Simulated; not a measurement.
# Neighbours in GdBi, shell by shell

GdBi (space group R3̄m, No. 166), a = 4.403 Å and c = 10.808 Å. This is the relaxed structure, by LDA.

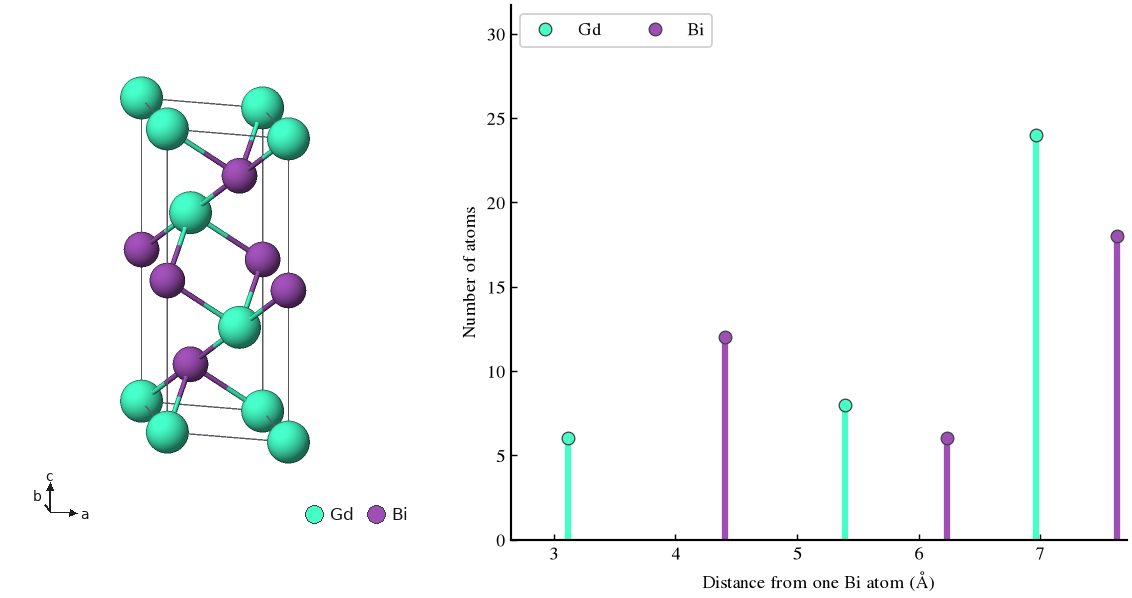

Counting outward from one Bi, the atoms come in shells: 6 Gd at 3.12 Å, 12 Bi at 4.41 Å, 8 Gd at 5.40 Å and 6 Bi at 6.23 Å. A pair distribution function has its peaks at these distances, each broadened by the atoms' motion. The nearest other Bi atoms lie 4.41 Å away, 1.41 times as far as the first shell.

| distance (Å) | element | atoms |
| --- | --- | --- |
| 3.116 | Gd | 6 |
| 4.406 | Bi | 12 |
| 5.397 | Gd | 8 |
| 6.231 | Bi | 6 |
| 6.967 | Gd | 24 |
| 7.629 | Bi | 18 |

The run says nothing on whether this crystal structure is the stable one.

Measured cost: 7.9 min on 4 threads of Arm Neoverse N1, shared host (cell relaxation, LDA, spin-polarised, GdBi, 4 atoms, k-mesh 15×15×15, cutoff 420 eV).
